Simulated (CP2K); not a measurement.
# [NO3]− (nitrate) at B3LYP/6-31G(d) (spherical functions)

What is the vertical ionisation energy of [NO3]− (nitrate) at B3LYP/6-31G* (spherical functions)? 

The calculation is run with CP2K 2026.2.

3 further runs of the same task are left out: 1 that didn't finish, 2 set aside as unsound or not needed.

**Experimental background.**

Infrared spectroscopy of nitrate enclosed in a cationic sodium tert-butoxide cage, [Na₁₃(OtBu)₁₂]⁺, gives the antisymmetric stretch at 1401 cm⁻¹ and the out-of-plane bend at 834 cm⁻¹ [2]. With ¹⁵N these bands move down to 1369 and 815 cm⁻¹, which confirms their origin [2]. The shifts of 32 and 19 cm⁻¹ test the calculated motion of nitrogen in each mode.

Infrared spectra of UV-photolysed ices, NH₃/O₂ and a water-poor H₂O/CO₂/NH₃/O₂ mixture, show two strong nitrate bands at 1385 and 1335 cm⁻¹ once heating to 160 K has driven off the ammonia; they almost vanish in water-dominated ices [1]. In the free, trigonal planar ion the antisymmetric stretch is doubly degenerate, so the pair probably reflects a degeneracy lifted by the surroundings. A calculation on the isolated ion gives one frequency here, not two.

Raman spectroscopy of the caged ion places the symmetric stretch at 1076 cm⁻¹, unchanged by ¹⁵N [2], as expected for a mode in which nitrogen stays at rest.

All these are observed fundamentals of an ion in contact with its neighbours. Anharmonicity puts the harmonic frequencies of the stretches higher, by roughly 1 to 3%.

Sources

[1] "Origin of the 6.85 micron band near young stellar objects: The ammonium ion (NH4+) revisited" (2002, arXiv:astro-ph/0212230)
[2] "Endohedral Mixed Aggregates: Sodium Alkoxide Cages with Organic or Inorganic Central Anions and Variable Hull" (2021, doi:10.1002/chem.202100912)

The runs below aren't set against these values.

**1. The molecule**

The species is [NO3]− (4 atoms), meant as a singlet with charge -1. SMILES: `O=[N+]([O-])[O-]`. The coordinates come from a PBE0-D4/def2-TZVPD relaxation.

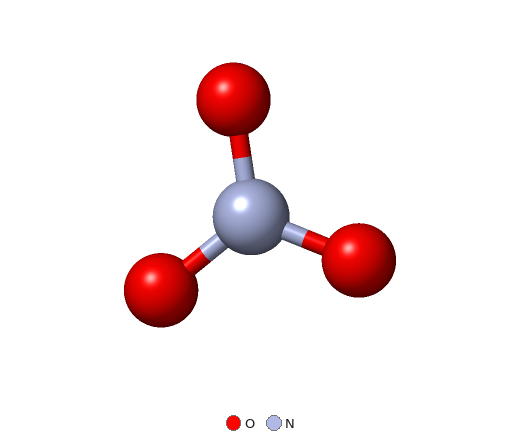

Viewed from a chosen angle; oxygen red, nitrogen light blue.

**2. The energy at B3LYP/6-31G(d) (spherical functions)**

calc.inp

```
&GLOBAL
   PROJECT calc
   RUN_TYPE ENERGY
   PRINT_LEVEL MEDIUM
&END GLOBAL

&FORCE_EVAL
   METHOD QUICKSTEP
   &DFT
      BASIS_SET_FILE_NAME ./6_31gs.basis
      POTENTIAL_FILE_NAME POTENTIAL
      CHARGE -1
      &QS
         METHOD GAPW
         EPS_DEFAULT 1.0E-10
      &END QS
      &MGRID
         CUTOFF 280
         REL_CUTOFF 50
         NGRIDS 4
      &END MGRID
      &POISSON
         PERIODIC NONE
         POISSON_SOLVER WAVELET
      &END POISSON
      # SCF settings
      &SCF
         SCF_GUESS ATOMIC
         EPS_SCF 1.0E-07
         MAX_SCF 80
         ADDED_MOS 5
         &DIAGONALIZATION
            ALGORITHM STANDARD
         &END DIAGONALIZATION
         &MIXING
            METHOD DIRECT_P_MIXING
            ALPHA 0.4
         &END MIXING
      &END SCF
      &XC
         &XC_FUNCTIONAL
            &HYB_GGA_XC_B3LYP
            &END HYB_GGA_XC_B3LYP
         &END XC_FUNCTIONAL
         # exact exchange
         &HF
            FRACTION 0.2
            &SCREENING
               EPS_SCHWARZ 1.0E-10
            &END SCREENING
            &MEMORY
               MAX_MEMORY 1050
            &END MEMORY
         &END HF
      &END XC
      &PRINT
         &MOMENTS
            PERIODIC F
            REFERENCE COM
            MAX_MOMENT 1
         &END MOMENTS
         &MO ON
            ENERGIES T
            OCCUPATION_NUMBERS T
            NDIGITS 6
            &EACH
               QS_SCF 0
            &END EACH
            ADD_LAST NUMERIC
         &END MO
         &LOWDIN ON
         &END LOWDIN
         &HIRSHFELD OFF
         &END HIRSHFELD
         &MO_MOLDEN ON
            NDIGITS 8
         &END MO_MOLDEN
      &END PRINT
   &END DFT
   &SUBSYS
      # box in angstrom
      &CELL
         ABC 11.9 11.9 11.9
         PERIODIC NONE
      &END CELL
      &COORD
         O      0.296520     0.524040     1.091530
         N      0.000000     0.000000     0.000000
         O      0.470440    -1.113360    -0.305120
         O     -0.766950     0.589330    -0.786420
      &END COORD
      &TOPOLOGY
         &CENTER_COORDINATES
         &END CENTER_COORDINATES
      &END TOPOLOGY
      &KIND O
         BASIS_SET 6-31Gs
         POTENTIAL ALL
         LEBEDEV_GRID 194
         RADIAL_GRID 100
      &END KIND
      &KIND N
         BASIS_SET 6-31Gs
         POTENTIAL ALL
         LEBEDEV_GRID 194
         RADIAL_GRID 100
      &END KIND
   &END SUBSYS
&END FORCE_EVAL
```

Started as:

```console
$ OMP_NUM_THREADS=1 cp2k.psmp -i calc.inp -o calc.out
```

What it wrote, shortened:

```text
CP2K| version string:                                       CP2K version 2026.2
[...]
 GLOBAL| Method name                                                        CP2K
[...]
 GLOBAL| Run type                                                         ENERGY
[...]
 DFT| Spin restricted Kohn-Sham (RKS) calculation                            RKS
 DFT| Multiplicity                                                             1
[...]
 DFT| Charge                                                                  -1
[...]
 FUNCTIONAL| HYB_GGA_XC_B3LYP:
[...]
 QS| Method:                                                                GAPW
[...]
 QS| Density cutoff [a.u.]:                                                140.0
[...]
 QS| Relative density cutoff [a.u.]:                                        25.0
[...]
                             - Atoms:                                          4
[...]
                             - Spherical basis functions:                     56
[...]
 Number of electrons:                                                         32
[...]
     1 P_Mix/Diag. 0.40E+00    2.8     0.54769725      -286.0647838593 -2.86E+02
[...]
    14 DIIS/Diag.  0.26E-07    1.4     0.00000002      -280.3282955582 -1.53E-12
  *** SCF run converged in    14 steps ***
[...]
  Overlap energy of the core charge distribution:               0.00000004354847
  Self energy of the core charge distribution:               -266.52993742679018
  Core Hamiltonian energy:                                    -26.35569377145932
  Hartree energy:                                              49.75425014048205
  Exchange-correlation energy:                                -11.00323841139556
  Hartree-Fock Exchange energy:                                -6.29960366874811
[...]
                     Mulliken Population Analysis
 #  Atom  Element  Kind  Atomic population                           Net charge
       1     O        1          8.552041                             -0.552041
       2     N        2          6.343868                              0.656132
       3     O        1          8.552034                             -0.552034
       4     O        1          8.552057                             -0.552057
 # Total charge                             32.000000                 -1.000000
[...]
  Dipole moment [Debye]
    X= -0.4507125E-05 Y= -0.1061662E-03 Z= -0.6246653E-04  Total=      0.0001233
 ENERGY| Total FORCE_EVAL ( QS ) energy [hartree]           -280.328295558224113
[...]
```

Run time: 23 s. Hardware: 1 thread of Arm Neoverse V1, shared host; peak memory 0.76 GiB.

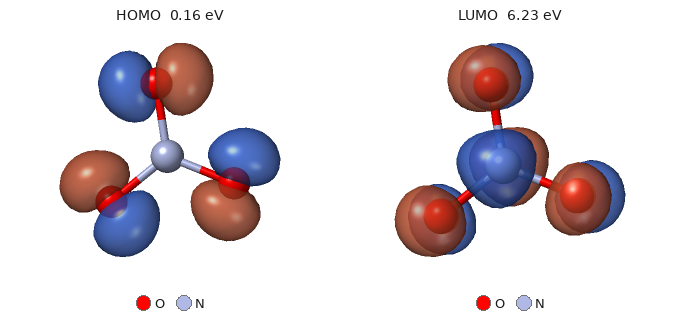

Frontier orbitals of this run, surfaces at ±0.2 Å^-3/2.

**3. Doublet neutral NO3, same level**

run.inp

```
&GLOBAL
  PROJECT_NAME run
  RUN_TYPE ENERGY
  PRINT_LEVEL MEDIUM
&END GLOBAL

&FORCE_EVAL
  METHOD Quickstep
  &DFT
    BASIS_SET_FILE_NAME ./6_31gs.basis
    POTENTIAL_FILE_NAME POTENTIAL
    MULTIPLICITY 2
    LSD T
    &QS
      METHOD GAPW
      EPS_DEFAULT 1.0E-10
    &END QS
    &MGRID
      CUTOFF 280
      REL_CUTOFF 50
      NGRIDS 4
    &END MGRID
    &POISSON
      PERIODIC NONE
      POISSON_SOLVER WAVELET
    &END POISSON
    &SCF
      SCF_GUESS ATOMIC
      EPS_SCF 1.0E-07
      MAX_SCF 100
      ADDED_MOS 5
      &DIAGONALIZATION
        ALGORITHM STANDARD
      &END DIAGONALIZATION
      &MIXING
        METHOD DIRECT_P_MIXING
        ALPHA 0.4
      &END MIXING
    &END SCF
    &XC
      &XC_FUNCTIONAL
        &HYB_GGA_XC_B3LYP
        &END HYB_GGA_XC_B3LYP
      &END XC_FUNCTIONAL
      &HF
        FRACTION 0.2
        &SCREENING
          EPS_SCHWARZ 1.0E-10
        &END SCREENING
        &MEMORY
          MAX_MEMORY 1050
        &END MEMORY
      &END HF
    &END XC
    &PRINT
      &MOMENTS
        PERIODIC F
        REFERENCE COM
        MAX_MOMENT 1
      &END MOMENTS
      &MO ON
        ENERGIES T
        OCCUPATION_NUMBERS T
        NDIGITS 6
        &EACH
          QS_SCF 0
        &END EACH
        ADD_LAST NUMERIC
      &END MO
      &LOWDIN ON
      &END LOWDIN
      &HIRSHFELD OFF
      &END HIRSHFELD
      &MO_MOLDEN ON
        NDIGITS 8
      &END MO_MOLDEN
    &END PRINT
  &END DFT
  &SUBSYS
    &CELL
      ABC 11.9 11.9 11.9
      PERIODIC NONE
    &END CELL
    &COORD
      UNIT bohr
      O      0.5603416     0.9902921     2.0626928
      N      0.0000000     0.0000000     0.0000000
      O      0.8890028    -2.1039455    -0.5765932
      O     -1.4493255     1.1136723    -1.4861184
    &END COORD
    &TOPOLOGY
      &CENTER_COORDINATES
      &END CENTER_COORDINATES
    &END TOPOLOGY
    &KIND O
      BASIS_SET 6-31Gs
      POTENTIAL ALL
      LEBEDEV_GRID 194
      RADIAL_GRID 100
    &END KIND
    &KIND N
      BASIS_SET 6-31Gs
      POTENTIAL ALL
      LEBEDEV_GRID 194
      RADIAL_GRID 100
    &END KIND
  &END SUBSYS
&END FORCE_EVAL
```

Started as:

```console
$ OMP_NUM_THREADS=1 cp2k.psmp -i run.inp -o run.out
```

What it wrote, shortened:

```text
CP2K| version string:                                       CP2K version 2026.2
[...]
 GLOBAL| Method name                                                        CP2K
[...]
 GLOBAL| Run type                                                         ENERGY
[...]
 DFT| Spin unrestricted (spin-polarized) Kohn-Sham calculation               UKS
 DFT| Multiplicity                                                             2
[...]
 DFT| Charge                                                                   0
[...]
 FUNCTIONAL| HYB_GGA_XC_B3LYP:
[...]
 QS| Method:                                                                GAPW
[...]
 QS| Density cutoff [a.u.]:                                                140.0
[...]
 QS| Relative density cutoff [a.u.]:                                        25.0
[...]
                             - Atoms:                                          4
[...]
                             - Spherical basis functions:                     56
[...]
 Number of electrons:                                                         16
[...]
     1 P_Mix/Diag. 0.40E+00    3.6     0.24741253      -281.1102169037 -2.81E+02
[...]
    25 DIIS/Diag.  0.12E-06    2.4     0.00000004      -280.2111999757  2.44E-12
  *** SCF run converged in    25 steps ***
[...]
  Overlap energy of the core charge distribution:               0.00000004354845
  Self energy of the core charge distribution:               -266.52993742679018
  Core Hamiltonian energy:                                    -27.04542527591221
  Hartree energy:                                              50.05860320108675
  Exchange-correlation energy:                                -10.62679759803785
  Hartree-Fock Exchange energy:                                -6.19229443477259
[...]
  Ideal and single determinant S**2 :                    0.750000       0.754821
[...]
                     Mulliken Population Analysis
 #  Atom  Element  Kind  Atomic population (alpha,beta) Net charge  Spin moment
       1     O        1         4.307331     3.943215    -0.250545     0.364116
       2     N        2         3.078050     3.170195     0.751755    -0.092145
       3     O        1         4.307362     3.943240    -0.250602     0.364122
       4     O        1         4.307257     3.943350    -0.250608     0.363907
 # Total charge and spin       16.000000    15.000000    -0.000000     1.000000
[...]
 ENERGY| Total FORCE_EVAL ( QS ) energy [hartree]           -280.211199975656996
[...]
```

Wall time 63 s (1 thread of Arm Neoverse V1, shared host); peak memory 0.95 GiB.

**4. Outcome**

Level: B3LYP/6-31G* (spherical functions).

| quantity | value |
| --- | --- |
| singlet [NO3]−: total energy | -280.32830 Eh |
| singlet [NO3]−: HOMO energy | 0.16 eV |
| singlet [NO3]−: LUMO energy | 6.23 eV |
| singlet [NO3]−: HOMO–LUMO gap (to an unbound level, set by the basis) | 6.07 eV |
| doublet neutral NO3: total energy | -280.21120 Eh |
| doublet neutral NO3: dipole moment | 0.00 D |
| doublet neutral NO3: HOMO energy (highest over α and β) | -10.03 eV |
| doublet neutral NO3: LUMO energy (lowest over α and β) | -6.53 eV |
| doublet neutral NO3: ⟨S²⟩ | 0.755 |
| vertical detachment energy (to the doublet neutral) | 3.186 eV |

What this shows: Removing an electron at fixed nuclei costs 3.19 eV (73 kcal/mol). −ε(HOMO) before ionisation, -0.16 eV, is 3.35 eV below this ionisation energy. The HOMO (singlet [NO3]−) lies at positive energy, 0.16 eV; only total energies tell whether the electron is bound.
